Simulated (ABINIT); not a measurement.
**Geometry relaxation of Si (part 1 of 2)**

Si (I4₁/amd, 2 atoms in the cell), computed with Kohn-Sham DFT of a periodic cell, LDA, PseudoDojo NC SR LDA v0.4.1 standard, no spin polarisation (ABINIT 10.8.3).

The structure derives from a Materials Project entry.

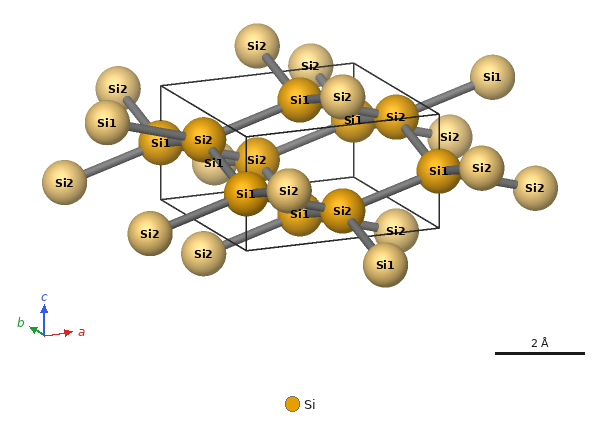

Figure 1. The input geometry (ball-and-stick view of the cell 2 times as large as that of the calculation, set on its symmetry axes, seen slightly off an axis; neighbours outside the cell are drawn fainter; atoms are numbered from 1 in the order of the input). An atom can appear more than once, as a periodic image.

**Results in brief**

| quantity | value |
| --- | --- |
| outcome | converged |
| space group (tolerance 0.01 Å) | I4₁/amd (141) |
| electrons treated | 8 |
| free energy | −231.5567 eV |
| Fermi energy | 8.048 eV |
| gap on the k-point mesh | none (metallic) |
| pressure | 0.00 GPa |
| final volume | 29.69 Å³ |
| largest force (length of the vector) at the end | under 0.001 eV/Å |
| final cell | a = 3.595 Å, b = 3.595 Å, c = 3.595 Å, α = 97.87°, β = 97.87°, γ = 136.55° |
| hardware | 1 thread of Arm Neoverse V2, 24 GiB of memory available, shared host |
| wall time | 31 s |
| peak memory | 0.06 GiB |

**Input**
```
pp_dirpath "./"
pseudos "Si.upf"

acell 6.8171093202 6.8171093202 6.8171093202
rprim
    -0.6573525500     0.6573525500     0.3684769329
     0.6573525500    -0.6573525500     0.3684769329
     0.6573525500     0.6573525500    -0.3684769329
ntypat 1
znucl 14
natom 2
typat 1 1
chkprim 0
chksymtnons 0
tolsym 1.0e-6
xred
            1/2            1/2            0.0
            1/4            3/4            1/2

ecut 16.0
ecutsm 0.5

kptopt 1
ngkpt 8 8 8
nshiftk 1
shiftk 0.0 0.0 0.0

ixc 7

nband 8
occopt 3
tsmear 0.00183747

nstep 80
tolvrs 1.0e-12

iomode 3
prteig 0
prtebands 0
prtwf 0
prtden 0

ionmov 2
optcell 2
ntime 50
tolmxf 2.0e-5
dilatmx 1.08
```

Run as:
```bash
abinit run.abi > log 2>&1
```

**Log**
```
.Version 10.8.3 of ABINIT
 Symmetries : space group I4_1/a m d (#141); Bravais tI (body-center tetrag.)
================================================================================
 Values of the parameters that define the memory need of the present run
     intxc =       0    ionmov =       2      iscf =       7    lmnmax =       6
     lnmax =       6     mgfft =      30  mpssoang =       3    mqgrid =    3001
     natom =       2  nloc_mem =       1    nspden =       1   nspinor =       1
    nsppol =       1      nsym =      16    n1xccc =    2501    ntypat =       1
    occopt =       3   xclevel =       1
       mpw =         793          nfft =       27000          nkpt =          59
================================================================================
================================================================================

--------------------------------------------------------------------------------
------------- Echo of variables that govern the present computation ------------
--------------------------------------------------------------------------------
 -outvars: echo values of preprocessed input variables --------
            acell      6.8171093202E+00  6.8171093202E+00  6.8171093202E+00 Bohr
              amu      2.80855000E+01
          chkprim           0
      chksymtnons           0
          dilatmx      1.08000000E+00
             ecut      1.60000000E+01 Hartree
           ecutsm      5.00000000E-01 Hartree
           ionmov           2
                       outvar_i_n : Printing only first  50 k-points.
              ixc           7
                       outvar_i_n : Printing only first  50 k-points.
         kptrlatt        8    0    0      0    8    0      0    0    8
          kptrlen      4.01911605E+01
            natom           2
            nband           8
            ngfft          30      30      30
             nkpt          59
            nstep          80
             nsym          16
            ntime          50
           ntypat           1
                       prtocc : prtvol=0, do not print more k-points.
           occopt           3
          optcell           2
           prtden           0
        prtebands           0
           prteig           0
            prtwf           0
            rprim     -6.5735255000E-01  6.5735255000E-01  3.6847693290E-01
                       6.5735255000E-01 -6.5735255000E-01  3.6847693290E-01
                       6.5735255000E-01  6.5735255000E-01 -3.6847693290E-01
          spgroup         141
           tolmxf      2.00000000E-05
           tolsym      1.00000000E-06
           tolvrs      1.00000000E-12
           tsmear      1.83747000E-03 Hartree
            typat      1  1
                       outvars : Printing only first  50 k-points.
           xangst     -3.8271464984E-17 -3.8271464984E-17  1.3292653888E+00
                       2.3713723030E+00  2.3500188930E-16  6.6463269442E-01
            xcart     -7.2322587257E-17 -7.2322587257E-17  2.5119475336E+00
                       4.4812441953E+00  4.4408920985E-16  1.2559737668E+00
             xred      5.0000000000E-01  5.0000000000E-01 -1.6138952511E-17
                       2.5000000000E-01  7.5000000000E-01  5.0000000000E-01
            znucl       14.00000

================================================================================

 chkinp: Checking input parameters for consistency.

================================================================================
== DATASET  1 ==================================================================

--- !DatasetInfo
iteration_state: {dtset: 1, }
dimensions: {natom: 2, nkpt: 59, mband: 8, nsppol: 1, nspinor: 1, nspden: 1, mpw: 793, }
cutoff_energies: {ecut:  16.0, pawecutdg:  -1.0, }
electrons: {nelect:   8.00000000E+00, charge:   0.00000000E+00, occopt:   3.00000000E+00, tsmear:   1.83747000E-03, }
meta: {optdriver: 0, ionmov: 2, optcell: 2, iscf: 7, paral_kgb: 0, }
...

 Exchange-correlation functional for the present dataset will be:
  LDA: Perdew-Wang 92 LSD fit to Ceperley-Alder data - ixc=7
  J.P.Perdew and Y.Wang, PRB 45, 13244 (1992)

 Real(R)+Recip(G) space primitive vectors, cartesian coordinates (Bohr,Bohr^-1):
 R(1)= -4.4812442  4.4812442  2.5119475  G(1)=  0.0000000  0.1115762  0.1990487
 R(2)=  4.4812442 -4.4812442  2.5119475  G(2)=  0.1115762  0.0000000  0.1990487
 R(3)=  4.4812442  4.4812442 -2.5119475  G(3)=  0.1115762  0.1115762  0.0000000
 Unit cell volume ucvol=  2.0177520E+02 bohr^3
 Angles (23,13,12)=  9.78034512E+01  9.78034512E+01  1.36756567E+02 degrees

 getcut: wavevector=  0.0000  0.0000  0.0000  ngfft=  30  30  30
         ecut(hartree)=     18.662   => boxcut(ratio)=   2.26299

 getcut : COMMENT -
  Note that boxcut > 2.2 ; recall that boxcut=Gcut(box)/Gcut(sphere) = 2
  is sufficient for exact treatment of convolution.
  Such a large boxcut is a waste : you could raise ecut
  e.g. ecut=   23.893173 Hartrees makes boxcut=2

--- Pseudopotential description ------------------------------------------------
- pspini: atom type   1  psp file is ./Si.upf
  14.00000   4.00000  180309                  znucl, zion, pspdat
12 -1012 2 -1 1510                            pspcod,pspxc,lmax,lloc,mmax
     nproj     2     2     2

   1.06720633E+02                                ecore*ucvol(ha*bohr**3)
--------------------------------------------------------------------------------

================================================================================

=== [ionmov= 2] Broyden-Fletcher-Goldfarb-Shanno method (forces)
================================================================================

--- Iteration: ( 1/50) Internal Cycle: (1/1)
--------------------------------------------------------------------------------

---SELF-CONSISTENT-FIELD CONVERGENCE--------------------------------------------

--- !BeginCycle
iteration_state: {dtset: 1, itime: 1, icycle: 1, }
solver: {iscf: 7, nstep: 80, nline: 4, wfoptalg: 0, }
tolerances: {tolvrs: 1.00E-12, }
...

     iter   Etot(hartree)      deltaE(h)  residm     vres2
 ETOT  1  -8.5058290187369    -8.506E+00 3.138E-02 7.457E-01
 ETOT  2  -8.5095116958948    -3.683E-03 5.026E-03 1.367E-02
 ETOT  3  -8.5095134448797    -1.749E-06 7.634E-04 8.559E-05
 ETOT  4  -8.5095134610981    -1.622E-08 4.323E-04 5.014E-07
 ETOT  5  -8.5095134611686    -7.048E-11 1.416E-04 2.135E-09
 ETOT  6  -8.5095134611689    -3.197E-13 1.182E-04 2.385E-12
 ETOT  7  -8.5095134611689    -1.599E-14 1.124E-04 9.157E-15

 At SCF step    7       vres2   =  9.16E-15 < tolvrs=  1.00E-12 =>converged.

 Cartesian components of stress tensor (hartree/bohr^3)
  sigma(1 1)=  4.71262395E-05  sigma(3 2)=  0.00000000E+00
  sigma(2 2)=  4.71262395E-05  sigma(3 1)=  0.00000000E+00
  sigma(3 3)=  1.92107170E-07  sigma(2 1)=  0.00000000E+00

--- !ResultsGS
iteration_state: {dtset: 1, itime: 1, icycle: 1, }
comment   : Summary of ground state results
lattice_vectors:
- [ -4.4812442,   4.4812442,   2.5119475, ]
- [  4.4812442,  -4.4812442,   2.5119475, ]
- [  4.4812442,   4.4812442,  -2.5119475, ]
lattice_lengths: [   6.81711,    6.81711,    6.81711, ]
lattice_angles: [ 97.803,  97.803, 136.757, ] # degrees, (23, 13, 12)
lattice_volume:   2.0177520E+02
convergence: {deltae: -1.599E-14, res2:  9.157E-15, residm:  1.124E-04, diffor: null, }
etotal    :  -8.50951346E+00
entropy   :   0.00000000E+00
fermie    :   2.92802688E-01
cartesian_stress_tensor: # hartree/bohr^3
- [  4.71262395E-05,   0.00000000E+00,   0.00000000E+00, ]
- [  0.00000000E+00,   4.71262395E-05,   0.00000000E+00, ]
- [  0.00000000E+00,   0.00000000E+00,   1.92107170E-07, ]
pressure_GPa:  -9.2622E-01
xred      :
- [  5.0000E-01,   5.0000E-01,  -1.6139E-17, Si]
- [  2.5000E-01,   7.5000E-01,   5.0000E-01, Si]
cartesian_forces: # hartree/bohr
- [ -0.00000000E+00,  -0.00000000E+00,  -0.00000000E+00, ]
- [ -0.00000000E+00,  -0.00000000E+00,  -0.00000000E+00, ]
force_length_stats: {min:   0.00000000E+00, max:   0.00000000E+00, mean:   0.00000000E+00, }
...

 Integrated electronic density in atomic spheres:
 ------------------------------------------------
 Atom  Sphere_radius  Integrated_density
    1        2.00000          1.74809575
    2        2.00000          1.75850331

---OUTPUT-----------------------------------------------------------------------

 Cartesian coordinates (xcart) [bohr]
 -7.23225872571324E-17 -7.23225872571324E-17  2.51194753355130E+00
  4.48124419526224E+00  4.44089209850063E-16  1.25597376677565E+00
 Reduced coordinates (xred)
  5.00000000000000E-01  5.00000000000000E-01 -1.61389525109109E-17
  2.50000000000000E-01  7.50000000000000E-01  5.00000000000000E-01
 Cartesian forces (fcart) [Ha/bohr]; max,rms= 0.00000E+00 0.00000E+00 (free atoms)
 -0.00000000000000E+00 -0.00000000000000E+00 -0.00000000000000E+00
 -0.00000000000000E+00 -0.00000000000000E+00 -0.00000000000000E+00
 Gradient of E wrt nuclear positions in reduced coordinates (gred)
 -0.00000000000000E+00 -0.00000000000000E+00 -0.00000000000000E+00
 -0.00000000000000E+00 -0.00000000000000E+00 -0.00000000000000E+00
 Scale of Primitive Cell (acell) [bohr]
  6.81710932020000E+00  6.81710932020000E+00  6.81710932020000E+00
 Real space primitive translations (rprimd) [bohr]
 -4.48124419526224E+00  4.48124419526224E+00  2.51194753355130E+00
  4.48124419526224E+00 -4.48124419526224E+00  2.51194753355130E+00
  4.48124419526224E+00  4.48124419526224E+00 -2.51194753355130E+00
 Unitary Cell Volume (ucvol) [Bohr^3]=  2.01775195323164E+02
 Angles (23,13,12)= [degrees]
  9.78034512220752E+01  9.78034512220752E+01  1.36756567165822E+02
 Lengths [Bohr]
  6.81710932041268E+00  6.81710932041268E+00  6.81710932041268E+00
 Stress tensor in cartesian coordinates (strten) [Ha/bohr^3]
  4.71262394760729E-05  0.00000000000000E+00  0.00000000000000E+00
  0.00000000000000E+00  4.71262394760729E-05  0.00000000000000E+00
  0.00000000000000E+00  0.00000000000000E+00  1.92107170280016E-07
 Total energy (etotal) [Ha]= -8.50951346116891E+00

--- Iteration: ( 2/50) Internal Cycle: (1/1)
--------------------------------------------------------------------------------

---SELF-CONSISTENT-FIELD CONVERGENCE--------------------------------------------

--- !BeginCycle
iteration_state: {dtset: 1, itime: 2, icycle: 1, }
solver: {iscf: 7, nstep: 80, nline: 4, wfoptalg: 0, }
tolerances: {tolvrs: 1.00E-12, }
...

     iter   Etot(hartree)      deltaE(h)  residm     vres2
 ETOT  1  -8.5095352008885    -8.510E+00 4.034E-03 1.211E-03
 ETOT  2  -8.5095355478989    -3.470E-07 1.187E-03 4.847E-06
 ETOT  3  -8.5095355487938    -8.949E-10 6.875E-04 3.995E-08
 ETOT  4  -8.5095355488001    -6.295E-12 3.632E-04 5.477E-11
 ETOT  5  -8.5095355488002    -5.684E-14 2.119E-04 2.942E-13

 At SCF step    5       vres2   =  2.94E-13 < tolvrs=  1.00E-12 =>converged.

 Cartesian components of stress tensor (hartree/bohr^3)
  sigma(1 1)=  3.03453399E-05  sigma(3 2)=  0.00000000E+00
  sigma(2 2)=  3.03453399E-05  sigma(3 1)=  0.00000000E+00
  sigma(3 3)= -2.25323696E-06  sigma(2 1)=  0.00000000E+00

--- !ResultsGS
iteration_state: {dtset: 1, itime: 2, icycle: 1, }
comment   : Summary of ground state results
lattice_vectors:
- [ -4.4749087,   4.4749087,   2.5119331, ]
- [  4.4749087,  -4.4749087,   2.5119331, ]
- [  4.4749087,   4.4749087,  -2.5119331, ]
lattice_lengths: [   6.80878,    6.80878,    6.80878, ]
lattice_angles: [ 97.823,  97.823, 136.701, ] # degrees, (23, 13, 12)
lattice_volume:   2.0120390E+02
convergence: {deltae: -5.684E-14, res2:  2.942E-13, residm:  2.119E-04, diffor: null, }
etotal    :  -8.50953555E+00
entropy   :   0.00000000E+00
fermie    :   2.94002081E-01
cartesian_stress_tensor: # hartree/bohr^3
- [  3.03453399E-05,   0.00000000E+00,   0.00000000E+00, ]
- [  0.00000000E+00,   3.03453399E-05,   0.00000000E+00, ]
- [  0.00000000E+00,   0.00000000E+00,  -2.25323696E-06, ]
pressure_GPa:  -5.7310E-01
xred      :
- [  5.0000E-01,   5.0000E-01,  -1.6139E-17, Si]
- [  2.5000E-01,   7.5000E-01,   5.0000E-01, Si]
cartesian_forces: # hartree/bohr
- [ -0.00000000E+00,  -0.00000000E+00,  -0.00000000E+00, ]
- [ -0.00000000E+00,  -0.00000000E+00,  -0.00000000E+00, ]
force_length_stats: {min:   0.00000000E+00, max:   0.00000000E+00, mean:   0.00000000E+00, }
...

 Integrated electronic density in atomic spheres:
 ------------------------------------------------
 Atom  Sphere_radius  Integrated_density
    1        2.00000          1.75228356
    2        2.00000          1.76160765

---OUTPUT-----------------------------------------------------------------------

 Cartesian coordinates (xcart) [bohr]
 -7.22203385101342E-17 -7.22203385101342E-17  2.51193305665732E+00
  4.47490866964934E+00  8.88178419700125E-16  1.25596652832866E+00
 Reduced coordinates (xred)
  5.00000000000000E-01  5.00000000000000E-01 -1.61389525109109E-17
  2.50000000000000E-01  7.50000000000000E-01  5.00000000000000E-01
 Cartesian forces (fcart) [Ha/bohr]; max,rms= 0.00000E+00 0.00000E+00 (free atoms)
 -0.00000000000000E+00 -0.00000000000000E+00 -0.00000000000000E+00
 -0.00000000000000E+00 -0.00000000000000E+00 -0.00000000000000E+00
 Gradient of E wrt nuclear positions in reduced coordinates (gred)
 -0.00000000000000E+00 -0.00000000000000E+00 -0.00000000000000E+00
 -0.00000000000000E+00 -0.00000000000000E+00 -0.00000000000000E+00
 Scale of Primitive Cell (acell) [bohr]
  6.80877543208273E+00  6.80877543208273E+00  6.80877543208273E+00
 Real space primitive translations (rprimd) [bohr]
 -4.47490866964934E+00  4.47490866964934E+00  2.51193305665732E+00
  4.47490866964934E+00 -4.47490866964934E+00  2.51193305665732E+00
  4.47490866964934E+00  4.47490866964934E+00 -2.51193305665732E+00
 Unitary Cell Volume (ucvol) [Bohr^3]=  2.01203904671680E+02
 Angles (23,13,12)= [degrees]
  9.78225944214716E+01  9.78225944214716E+01  1.36701229912830E+02
 Lengths [Bohr]
  6.80877543208273E+00  6.80877543208273E+00  6.80877543208273E+00
 Stress tensor in cartesian coordinates (strten) [Ha/bohr^3]
  3.03453399238800E-05  0.00000000000000E+00  0.00000000000000E+00
  0.00000000000000E+00  3.03453399238800E-05  0.00000000000000E+00
  0.00000000000000E+00  0.00000000000000E+00 -2.25323696429565E-06
 Total energy (etotal) [Ha]= -8.50953554880019E+00

 Difference of energy with previous step (new-old):
           Absolute (Ha)=-2.20876E-05
           Relative     =-2.59564E-06

--- Iteration: ( 3/50) Internal Cycle: (1/1)
--------------------------------------------------------------------------------

---SELF-CONSISTENT-FIELD CONVERGENCE--------------------------------------------

--- !BeginCycle
iteration_state: {dtset: 1, itime: 3, icycle: 1, }
solver: {iscf: 7, nstep: 80, nline: 4, wfoptalg: 0, }
tolerances: {tolvrs: 1.00E-12, }
...
```
